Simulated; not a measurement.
Geometry relaxation, with input and output: Ba₂FeMoO₆ (part 1 of 2)

Ba₂FeMoO₆ (Fm-3m, 10 atoms in the cell), computed with DFT PBE+U, scalar-relativistic, plane waves, PAW, Ueff = 4 eV on Fe d, spin-polarised.

The structure derives from an entry of the Crystallography Open Database. Figures and captions count atoms from 1; the log counts them from 0 in places.

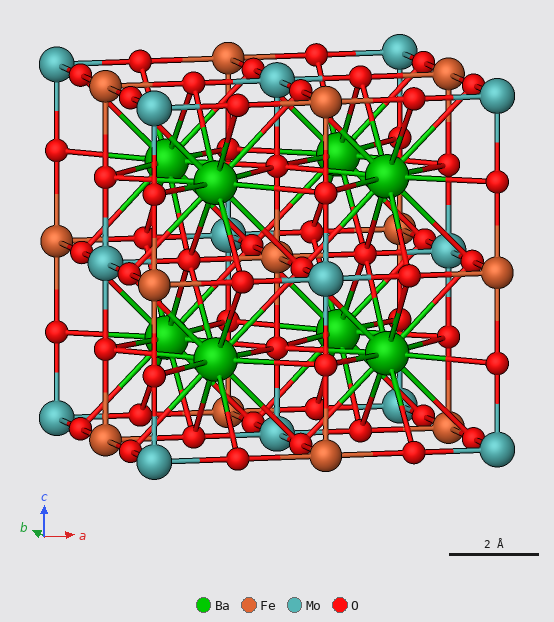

**Figure 1.** The structure as given in the input (ball-and-stick view of the cell 4 times as large as that of the calculation, set on its symmetry axes, seen slightly off an axis).

## Input file
```yaml
crystal:
  lattice:
    - [0.0, 4.0345, 4.0345]
    - [4.0345, 0.0, 4.0345]
    - [4.0345, 4.0345, 0.0]
  atoms:
    - { symbol: Ba, position: [0.25, 0.25, 0.25] }
    - { symbol: Ba, position: [0.75, 0.75, 0.75] }
    - { symbol: Fe, position: [0.5, 0.5, 0.5], spin: 3.81 }
    - { symbol: Mo, position: [0.0, 0.0, 0.0] }
    - { symbol: O, position: [0.7568, 0.2432, 0.2432] }
    - { symbol: O, position: [0.2432, 0.7568, 0.2432] }
    - { symbol: O, position: [0.2432, 0.7568, 0.7568] }
    - { symbol: O, position: [0.7568, 0.2432, 0.7568] }
    - { symbol: O, position: [0.2432, 0.2432, 0.7568] }
    - { symbol: O, position: [0.7568, 0.7568, 0.2432] }
basis:
  ecutwfc: 420
  ecutrho_ratio: 4
kpoints:
  mp_grid: { grid: [4, 4, 4] }
hamiltonian:
  xc: pbe
  hubbard: { sites: [{ species: Fe, l: d, u_eff: 4.0 }] }
scf:
  occupations: { method: gaussian, width: 0.05 }
  lower_state_search: "off"
output:
  forces: true
  stress: true
  eigenvalues: true
  populations: true
magnetization:
  spin_polarized: true
relax:
  f_tol: 0.04
  max_steps: 40
checkpoint:
  read: start.run
  write: ck
  compress: false
  write_wavefunctions: false
  write_every: 100000
```

Machine: 8 threads of Arm Neoverse V1, 24 GiB of memory available, shared host.

Launched with:
```bash
dft run input.yaml --threads 8 --pin off --max-ram 22528MiB --backend cpu --events-out ev --progress --plain --runs-dir out
```

## What the program printed
```
Warning: output.stress: scf.convergence.dr2_threshold = 1e-7 eV (the SCF's general default) is looser than the 1e-9 eV advised for a printed stress (1e-10 eV for each atom of the cell: 10). What an SCF threshold leaves in a stress goes as its square root, and in the free energy as the threshold itself, and one threshold admits the most on a small cell: of the crystals measured, under no hybrid functional and no lock of the moments, on runs that ended without the residual-converged pass, on stresses that held no estimate of that error, the worst erred by over 100 MPa in a component at 1e-7 eV an atom and by under 5 at 1e-10. Every solve of this run answers to scf.convergence.dr2_threshold, and the tensor of one is reported: a single SCF on the reported geometry and on this run's grids (its basis.xc_grid and basis.ecutrho_ratio typed), with scf.convergence.dr2_threshold at 1e-9 eV or tighter, prints it and tightens no other solve. Else set scf.convergence.dr2_threshold to 1e-9 eV or tighter. The threshold is an SCF's pass mark: one that does not reach it within its budget of iterations ends unconverged, or closes short of it on a stop that the run arms, and scf.convergence.dr2_threshold's page says what that costs each kind of run
Warning: checkpoint.read: spin seed differs: saved 8e67e34f4c0c…, current 671f21e98dad…; the loaded state replaces the seed-built initial guess (but the starting_ns of a DFT+U solve that opens without the state's occupation matrices), so the run may converge into the producing seed's basin, or, where the symmetry group that follows from this deck's starting moments and starting_ns does not hold the saved magnetisation, lose that magnetisation at its first build. Where atoms have moved since the state was saved, this difference can also decide whether moments are moved with them. A self-consistent run of this deck without the state starts from its starting moments and, under a DFT+U term, its starting_ns
checkpoint.read: the saved state is not known to keep all of this run's symmetry; the run is made under 12 of its 48 symmetry operations, on 13 k-points of its mesh in the place of 8
Ba: projections on atomic orbitals take those of the free atom [Kr 4d10] 5s2 5p6 6s2, of charge +0.00 (hamiltonian.pseudopotentials.projection_atoms); the dataset's partial waves leave at most 9.7e-6 of an orbital's norm unspanned inside its sphere
Fe: projections on atomic orbitals take those of the free atom [Ne] 3s2 3p6 3d6 4s2, of charge +0.00 (hamiltonian.pseudopotentials.projection_atoms); the dataset's partial waves leave at most 1.1e-6 of an orbital's norm unspanned inside its sphere
Mo: projections on atomic orbitals take those of the free atom [Ar 3d10] 4s2 4p6 4d5 5s1, of charge +0.00 (hamiltonian.pseudopotentials.projection_atoms); the dataset's partial waves leave at most 6.0e-6 of an orbital's norm unspanned inside its sphere
O: projections on atomic orbitals take those of the free atom [He] 2s2 2p4, of charge +0.00 (hamiltonian.pseudopotentials.projection_atoms); the dataset's partial waves leave at most 1.9e-8 of an orbital's norm unspanned inside its sphere
Engine: dft, aarch64-unknown-linux-gnu
Pseudopotentials: kind: paw
Pseudopotential: Ba, paw, valence charge 10, recommended cutoff 420 eV (normal), Ba.paw
Pseudopotential: Fe, paw, valence charge 16, recommended cutoff 420 eV (normal), Fe.paw
Pseudopotential: Mo, paw, valence charge 14, recommended cutoff 420 eV (normal), Mo.paw
Pseudopotential: O, paw, valence charge 6, recommended cutoff 420 eV (normal), O.paw
Functional definition: PBE
  parameter kappa = 0.804
  parameter beta = 0.06672455060314922
  exchange = pbe_x(kappa = kappa, mu = beta*pi^2/3)
  correlation = pbe_c(beta = beta)
Crystal: 10 atoms, lattice volume = 131.341 Å³
Basis set: ecut = 420 eV, 2637 PW (Γ), exchange–correlation on 80×80×80 points (8 copies of the dense FFT grid, shifted against one another)
Bands: 55, of which v1, the nominal top of the filled ones, is band 43 counted from 1 (42 counted from 0)
Symmetry: 12 space group operations
k-points: 13 of 64
Non-local potential: Ba, projectors of the file, l = 0: 3, l = 1: 2, l = 2: 2, l = 3: 2
Non-local potential: Fe, projectors of the file, l = 0: 3, l = 1: 2, l = 2: 3, l = 3: 1
Non-local potential: Mo, projectors of the file, l = 0: 3, l = 1: 2, l = 2: 2, l = 3: 1
Non-local potential: O, projectors of the file, l = 0: 2, l = 1: 2, l = 2: 1
PAW form: soft (Blöchl's): semilocal exchange-correlation on the pseudo side does not see the compensation charge
PAW one-centre angular grid: Ba, 194 points (default); XC on 64 Gauss nodes
PAW one-centre angular grid: Fe, 590 points (default); XC on 64 Gauss nodes
PAW one-centre angular grid: Mo, 590 points (default); XC on 64 Gauss nodes
PAW one-centre angular grid: O, 110 points (default); XC on 64 Gauss nodes
Initial density: read from a saved state, or passed on in memory by an earlier SCF of this step, an earlier step, the calling program or the single point that the run made first
Starting moments: Σ|m| = 3.81 μB on 1 of 10 sites; this step starts from the density that it was given
Initial wavefunctions: pseudopotential atomic-orbital guess
Functional: x = pbe(κ = 0.804, μ = 0.2195149727645171), c = pbe(β = 0.06672455060314922)
iter 1 solved again at ethr=1.31e-7 eV; its pass at ethr=3.10e-3 eV (dr2=1.13e-4 eV) is discarded
SCF iter   1: F=—  HF=-24746.661442 eV  |F-HF|=—  |Δ(HF+E_count)|=         —  Δρ=4.00e-6 (↑2.69e-6 ↓4.00e-6)  dr2=6.21e-8  dr2_m=3.77e-9  M=4.000 μB ∫|m|=4.134 μB  β_m=0.30  ethr=1.31e-7  ⟨swp⟩=4.0  Hψ=10093  notcnv=0
preconditioner: auto → Resta (q_TF=auto, 2.542 Å⁻¹)  ε∞=5.3  [insulator: Δε(μ)=0.592 eV  Ē_g=13.051 eV  σ=0.050 eV  W_gap=1.00  n_scr=26 (ndim 8)  ℏωp=27.1 eV  f_vac=0.000  D(μ)=0.00/eV (n_scr^D=0)  ε∞_Penn≈5.3]
spin=Collinear: Resta preconditioning applied to the charge; magnetization (m = ρ↑ − ρ↓) channel mixes plain (no charge-response kernel on spin).
SCF iter   2: F=—  HF=-24746.661440 eV  |F-HF|=—  |Δ(HF+E_count)|=   1.80e-6  Δρ=2.61e-6 (↑1.99e-6 ↓2.61e-6)  dr2=2.15e-8  dr2_m=1.92e-9  M=4.000 μB ∫|m|=4.134 μB  β_m=0.39  ethr=7.22e-11  ⟨swp⟩=10.0  Hψ=6537  notcnv=0
SCF iter   3: F=-24746.661440 eV  HF=-24746.661440 eV  |F-HF|=8.73e-11  |Δ(HF+E_count)|=   2.05e-9  Δρ=1.62e-6 (↑1.50e-6 ↓1.62e-6)  dr2=1.11e-8  dr2_m=9.99e-10  M=4.000 μB ∫|m|=4.134 μB  ethr=2.50e-11  ⟨swp⟩=2.2  Hψ=3612  notcnv=0
SCF 1 converged in 3 iterations: F = -24746.661440 eV  dr2 = 1.11e-8
  greatest PAW one-centre occupation: 1.005 electrons in one spin orbital (limit 2), on the Fe atom at site 2 (counted from 0), in its partial waves of l = 1
relax step   1: F+E_penalty+E_count = -24746.66144031 eV  Δ(F+E_penalty+E_count) = +0.000e0 eV  max|allowed force component| = 1.235e0 eV/Å  Δτ_max = 0.0000 Å  (3 SCF iters, accepted)
Initial density: handed on by an earlier stage of this run
Initial wavefunctions: those handed on with the density
iter 1 solved again at ethr=1.01e-4 eV; its pass at ethr=3.10e-3 eV (dr2=8.67e-2 eV) is discarded
SCF iter   1: F=—  HF=-24746.810994 eV  |F-HF|=—  |Δ(HF+E_count)|=         —  Δρ=4.07e-3 (↑2.50e-3 ↓4.07e-3)  dr2=8.68e-2  dr2_m=2.38e-3  M=4.000 μB ∫|m|=4.097 μB  β_m=0.30  ethr=1.01e-4  ⟨swp⟩=1.2  Hψ=4732  notcnv=0  defer=146
preconditioner: auto → Resta (q_TF=auto, 2.542 Å⁻¹)  ε∞=5.2  [insulator: Δε(μ)=0.918 eV  Ē_g=13.159 eV  σ=0.050 eV  W_gap=1.00  n_scr=26 (ndim 8)  ℏωp=27.1 eV  f_vac=0.001  D(μ)=0.00/eV (n_scr^D=0)  ε∞_Penn≈5.2]
spin=Collinear: Resta preconditioning applied to the charge; magnetization (m = ρ↑ − ρ↓) channel mixes plain (no charge-response kernel on spin).
SCF iter   2: F=—  HF=-24746.799434 eV  |F-HF|=—  |Δ(HF+E_count)|=   1.16e-2  Δρ=2.36e-3 (↑1.63e-3 ↓2.36e-3)  dr2=3.77e-2  dr2_m=1.18e-3  M=4.000 μB ∫|m|=4.097 μB  β_m=0.50  ethr=1.01e-4  ⟨swp⟩=1.9  Hψ=1493  notcnv=0  defer=146
SCF iter   3: F=—  HF=-24746.791367 eV  |F-HF|=—  |Δ(HF+E_count)|=   8.07e-3  Δρ=1.58e-3 (↑7.80e-4 ↓1.58e-3)  dr2=1.08e-2  dr2_m=4.23e-4  M=4.000 μB ∫|m|=4.086 μB  β_m=0.49  ethr=4.39e-5  ⟨swp⟩=2.0  Hψ=2134  notcnv=0  defer=146
SCF iter   4: F=—  HF=-24746.789320 eV  |F-HF|=—  |Δ(HF+E_count)|=   2.05e-3  Δρ=3.33e-4 (↑3.33e-4 ↓3.13e-4)  dr2=3.02e-4  dr2_m=3.29e-5  M=4.000 μB ∫|m|=4.083 μB  β_m=0.74  ethr=1.26e-5  ⟨swp⟩=2.0  Hψ=2305  notcnv=0  defer=146
SCF iter   5: F=—  HF=-24746.789403 eV  |F-HF|=—  |Δ(HF+E_count)|=   8.29e-5  Δρ=1.07e-4 (↑1.07e-4 ↓6.04e-5)  dr2=3.68e-5  dr2_m=1.29e-6  M=4.000 μB ∫|m|=4.080 μB  β_m=0.76  ethr=1.11e-7  ⟨swp⟩=11.0  Hψ=7495  notcnv=0
SCF iter   6: F=-24746.789405 eV  HF=-24746.789411 eV  |F-HF|=5.52e-6  |Δ(HF+E_count)|=   7.68e-6  Δρ=6.02e-5 (↑3.67e-5 ↓6.02e-5)  dr2=9.13e-6  dr2_m=3.17e-7  M=4.000 μB ∫|m|=4.079 μB  ethr=4.28e-8  ⟨swp⟩=5.9  Hψ=5192  notcnv=0
SCF 2 converged in 6 iterations: F = -24746.789405 eV  dr2 = 9.13e-6
relax step   2: F+E_penalty+E_count = -24746.78940528 eV  Δ(F+E_penalty+E_count) = -1.280e-1 eV  max|allowed force component| = 2.932e-1 eV/Å  Δτ_max = 0.0611 Å  (6 SCF iters, dr2 threshold 9.53e-5 eV, accepted)
SCF iter   1: F=—  HF=-24746.832060 eV  |F-HF|=—  |Δ(HF+E_count)|=         —  Δρ=2.64e-3 (↑2.45e-3 ↓2.64e-3)  dr2=9.44e-2  dr2_m=1.59e-4  M=4.000 μB ∫|m|=4.075 μB  β_m=0.30  ethr=1.07e-3  ⟨swp⟩=5.4  Hψ=3572  notcnv=0  defer=129
preconditioner: auto → Resta (q_TF=auto, 2.542 Å⁻¹)  ε∞=5.2  [insulator: Δε(μ)=1.147 eV  Ē_g=13.200 eV  σ=0.050 eV  W_gap=1.00  n_scr=26 (ndim 8)  ℏωp=27.1 eV  f_vac=0.000  D(μ)=0.00/eV (n_scr^D=0)  ε∞_Penn≈5.2]
spin=Collinear: Resta preconditioning applied to the charge; magnetization (m = ρ↑ − ρ↓) channel mixes plain (no charge-response kernel on spin).
SCF iter   2: F=—  HF=-24746.816896 eV  |F-HF|=—  |Δ(HF+E_count)|=   1.52e-2  Δρ=1.85e-3 (↑1.74e-3 ↓1.85e-3)  dr2=5.09e-2  dr2_m=8.68e-5  M=4.000 μB ∫|m|=4.074 μB  β_m=0.65  ethr=1.10e-4  ⟨swp⟩=1.4  Hψ=1694  notcnv=0  defer=151
SCF iter   3: F=—  HF=-24746.799985 eV  |F-HF|=—  |Δ(HF+E_count)|=   1.69e-2  Δρ=7.91e-4 (↑6.91e-4 ↓7.91e-4)  dr2=3.52e-3  dr2_m=1.56e-5  M=4.000 μB ∫|m|=4.070 μB  β_m=0.56  ethr=5.92e-5  ⟨swp⟩=2.4  Hψ=2159  notcnv=0  defer=151
SCF iter   4: F=—  HF=-24746.799457 eV  |F-HF|=—  |Δ(HF+E_count)|=   5.28e-4  Δρ=2.86e-4 (↑2.86e-4 ↓2.64e-4)  dr2=3.55e-4  dr2_m=1.21e-6  M=4.000 μB ∫|m|=4.071 μB  β_m=0.75  ethr=4.10e-6  ⟨swp⟩=2.0  Hψ=2309  notcnv=0  defer=151
SCF iter   5: F=—  HF=-24746.799513 eV  |F-HF|=—  |Δ(HF+E_count)|=   5.52e-5  Δρ=8.78e-5 (↑7.93e-5 ↓8.78e-5)  dr2=5.16e-5  dr2_m=3.03e-7  M=4.000 μB ∫|m|=4.070 μB  β_m=0.74  ethr=4.13e-7  ⟨swp⟩=2.5  Hψ=2317  notcnv=0  defer=154
SCF iter   6: F=—  HF=-24746.799519 eV  |F-HF|=—  |Δ(HF+E_count)|=   6.61e-6  Δρ=4.52e-5 (↑3.31e-5 ↓4.52e-5)  dr2=6.75e-6  dr2_m=9.21e-8  M=4.000 μB ∫|m|=4.070 μB  β_m=0.71  ethr=6.00e-8  ⟨swp⟩=2.1  Hψ=2206  notcnv=0  defer=155
iter 7 did not close the SCF: its close was put off until two iterations running show no level that it waits for move by more than its bar (scf_convergence_deferred on its scf_iter line)
SCF iter   7: F=-24746.799521 eV  HF=-24746.799521 eV  |F-HF|=1.25e-7  |Δ(HF+E_count)|=   1.61e-6  Δρ=2.34e-5 (↑2.34e-5 ↓1.79e-5)  dr2=1.56e-6  dr2_m=1.90e-8  M=4.000 μB ∫|m|=4.070 μB  β_m=0.67  ethr=6.25e-9  ⟨swp⟩=11.9  Hψ=6810  notcnv=0
SCF iter   8: F=-24746.799522 eV  HF=-24746.799521 eV  |F-HF|=2.66e-7  |Δ(HF+E_count)|=   6.13e-7  Δρ=6.44e-6 (↑6.33e-6 ↓6.44e-6)  dr2=1.54e-7  dr2_m=3.03e-9  M=4.000 μB ∫|m|=4.070 μB  ethr=1.81e-9  ⟨swp⟩=3.3  Hψ=4799  notcnv=0
SCF 3 converged in 8 iterations: F = -24746.799522 eV  dr2 = 1.54e-7
relax step   3: F+E_penalty+E_count = -24746.79952173 eV  Δ(F+E_penalty+E_count) = -1.012e-2 eV  max|allowed force component| = 2.136e-1 eV/Å  Δτ_max = 0.0756 Å  (8 SCF iters, dr2 threshold 5.37e-6 eV, accepted)
SCF iter   1: F=—  HF=-24746.812908 eV  |F-HF|=—  |Δ(HF+E_count)|=         —  Δρ=7.12e-4 (↑6.09e-4 ↓7.12e-4)  dr2=4.34e-3  dr2_m=2.53e-5  M=4.000 μB ∫|m|=4.072 μB  β_m=0.30  ethr=8.15e-5  ⟨swp⟩=3.0  Hψ=2639  notcnv=0  defer=158
preconditioner: auto → Resta (q_TF=auto, 2.542 Å⁻¹)  ε∞=5.2  [insulator: Δε(μ)=1.091 eV  Ē_g=13.182 eV  σ=0.050 eV  W_gap=1.00  n_scr=26 (ndim 8)  ℏωp=27.1 eV  f_vac=0.000  D(μ)=0.00/eV (n_scr^D=0)  ε∞_Penn≈5.2]
spin=Collinear: Resta preconditioning applied to the charge; magnetization (m = ρ↑ − ρ↓) channel mixes plain (no charge-response kernel on spin).
SCF iter   2: F=—  HF=-24746.812274 eV  |F-HF|=—  |Δ(HF+E_count)|=   6.34e-4  Δρ=4.73e-4 (↑4.06e-4 ↓4.73e-4)  dr2=2.20e-3  dr2_m=1.50e-5  M=4.000 μB ∫|m|=4.072 μB  β_m=0.60  ethr=5.05e-6  ⟨swp⟩=1.0  Hψ=1664  notcnv=0  defer=158
SCF iter   3: F=—  HF=-24746.811677 eV  |F-HF|=—  |Δ(HF+E_count)|=   5.97e-4  Δρ=2.80e-4 (↑2.28e-4 ↓2.80e-4)  dr2=4.93e-4  dr2_m=3.17e-6  M=4.000 μB ∫|m|=4.074 μB  β_m=0.51  ethr=2.56e-6  ⟨swp⟩=2.0  Hψ=1940  notcnv=0  defer=158
SCF iter   4: F=—  HF=-24746.811595 eV  |F-HF|=—  |Δ(HF+E_count)|=   8.19e-5  Δρ=6.69e-5 (↑6.69e-5 ↓5.98e-5)  dr2=1.56e-5  dr2_m=3.21e-7  M=4.000 μB ∫|m|=4.073 μB  β_m=0.69  ethr=5.73e-7  ⟨swp⟩=2.4  Hψ=2380  notcnv=0  defer=158
SCF iter   5: F=—  HF=-24746.811598 eV  |F-HF|=—  |Δ(HF+E_count)|=   3.23e-6  Δρ=2.81e-5 (↑2.58e-5 ↓2.81e-5)  dr2=3.44e-6  dr2_m=5.19e-8  M=4.000 μB ∫|m|=4.074 μB  β_m=0.68  ethr=3.32e-9  ⟨swp⟩=11.9  Hψ=7081  notcnv=0
SCF iter   6: F=-24746.811598 eV  HF=-24746.811599 eV  |F-HF|=5.01e-7  |Δ(HF+E_count)|=   4.36e-7  Δρ=1.62e-5 (↑1.43e-5 ↓1.62e-5)  dr2=9.23e-7  dr2_m=1.04e-8  M=4.000 μB ∫|m|=4.074 μB  ethr=3.32e-9  ⟨swp⟩=5.5  Hψ=5714  notcnv=0
SCF 4 converged in 6 iterations: F = -24746.811598 eV  dr2 = 9.23e-7
relax step   4: F+E_penalty+E_count = -24746.81159801 eV  Δ(F+E_penalty+E_count) = -1.208e-2 eV  max|allowed force component| = 5.196e-2 eV/Å  Δτ_max = 0.0151 Å  (6 SCF iters, dr2 threshold 2.85e-6 eV, accepted)
SCF iter   1: F=—  HF=-24746.814327 eV  |F-HF|=—  |Δ(HF+E_count)|=         —  Δρ=4.59e-4 (↑4.32e-4 ↓4.59e-4)  dr2=3.16e-3  dr2_m=2.27e-6  M=4.000 μB ∫|m|=4.073 μB  β_m=0.30  ethr=2.22e-5  ⟨swp⟩=2.6  Hψ=2640  notcnv=0  defer=158
preconditioner: auto → Resta (q_TF=auto, 2.542 Å⁻¹)  ε∞=5.2  [insulator: Δε(μ)=1.083 eV  Ē_g=13.184 eV  σ=0.050 eV  W_gap=1.00  n_scr=26 (ndim 8)  ℏωp=27.1 eV  f_vac=0.000  D(μ)=0.00/eV (n_scr^D=0)  ε∞_Penn≈5.2]
spin=Collinear: Resta preconditioning applied to the charge; magnetization (m = ρ↑ − ρ↓) channel mixes plain (no charge-response kernel on spin).
SCF iter   2: F=—  HF=-24746.813822 eV  |F-HF|=—  |Δ(HF+E_count)|=   5.05e-4  Δρ=3.27e-4 (↑3.11e-4 ↓3.27e-4)  dr2=1.71e-3  dr2_m=1.14e-6  M=4.000 μB ∫|m|=4.073 μB  β_m=0.65  ethr=3.68e-6  ⟨swp⟩=1.0  Hψ=1664  notcnv=0  defer=157
SCF iter   3: F=—  HF=-24746.813230 eV  |F-HF|=—  |Δ(HF+E_count)|=   5.92e-4  Δρ=8.68e-5 (↑7.79e-5 ↓8.68e-5)  dr2=3.97e-5  dr2_m=1.64e-7  M=4.000 μB ∫|m|=4.073 μB  β_m=0.66  ethr=1.99e-6  ⟨swp⟩=2.0  Hψ=1956  notcnv=0  defer=157
SCF iter   4: F=—  HF=-24746.813234 eV  |F-HF|=—  |Δ(HF+E_count)|=   4.23e-6  Δρ=5.35e-5 (↑5.29e-5 ↓5.35e-5)  dr2=1.65e-5  dr2_m=5.20e-8  M=4.000 μB ∫|m|=4.073 μB  β_m=0.65  ethr=4.61e-8  ⟨swp⟩=2.0  Hψ=2379  notcnv=0  defer=157
SCF iter   5: F=—  HF=-24746.813234 eV  |F-HF|=—  |Δ(HF+E_count)|=   1.38e-7  Δρ=1.99e-5 (↑1.99e-5 ↓1.98e-5)  dr2=2.30e-6  dr2_m=6.79e-9  M=4.000 μB ∫|m|=4.073 μB  β_m=0.76  ethr=1.92e-8  ⟨swp⟩=2.2  Hψ=1886  notcnv=0  defer=157
SCF iter   6: F=—  HF=-24746.813235 eV  |F-HF|=—  |Δ(HF+E_count)|=   3.87e-7  Δρ=6.87e-6 (↑6.87e-6 ↓6.48e-6)  dr2=3.08e-7  dr2_m=2.93e-10  M=4.000 μB ∫|m|=4.073 μB  β_m=0.80  ethr=2.68e-9  ⟨swp⟩=2.0  Hψ=2181  notcnv=0  defer=157
SCF iter   7: F=-24746.813235 eV  HF=-24746.813235 eV  |F-HF|=6.97e-8  |Δ(HF+E_count)|=   7.47e-8  Δρ=4.85e-6 (↑4.35e-6 ↓4.85e-6)  dr2=8.88e-8  dr2_m=5.57e-10  M=4.000 μB ∫|m|=4.073 μB  ethr=1.16e-10  ⟨swp⟩=11.9  Hψ=6776  notcnv=0
SCF 5 converged in 7 iterations: F = -24746.813235 eV  dr2 = 8.88e-8
relax step   5: F+E_penalty+E_count = -24746.81323451 eV  Δ(F+E_penalty+E_count) = -1.637e-3 eV  max|allowed force component| = 5.573e-3 eV/Å  Δτ_max = 0.0137 Å  (7 SCF iters, accepted)
```

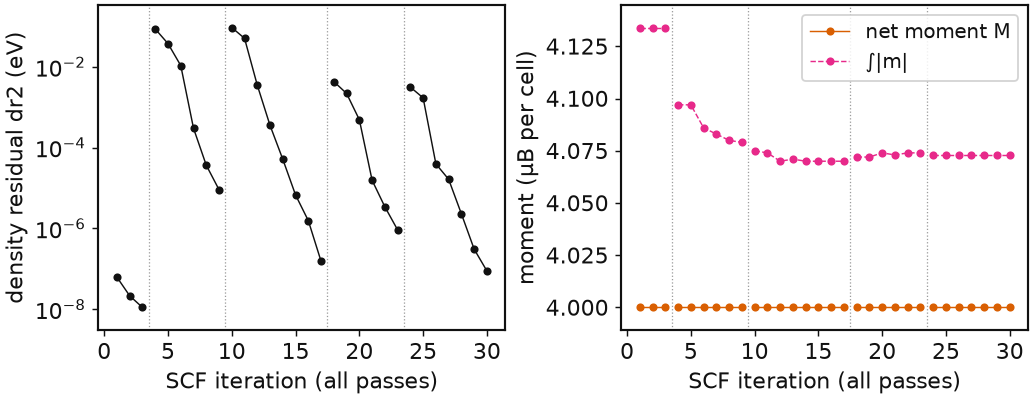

**Figure 2.** Convergence of the self-consistent field: density residual dr2 and magnetic moment against the SCF iteration. The dotted lines part the SCF passes of the relaxation: geometry steps, rejected trials and re-solves on a re-selected basis. The 5 passes take 3 to 8 iterations each, 30 in all. The net moment stays at 4.0 μB per cell.

Run time: the PBE+U relaxation behind this (10 atoms in its input) needed 11 s of wall time on 8 threads of Arm Neoverse V1. The machine was shared, and the program was a development build.
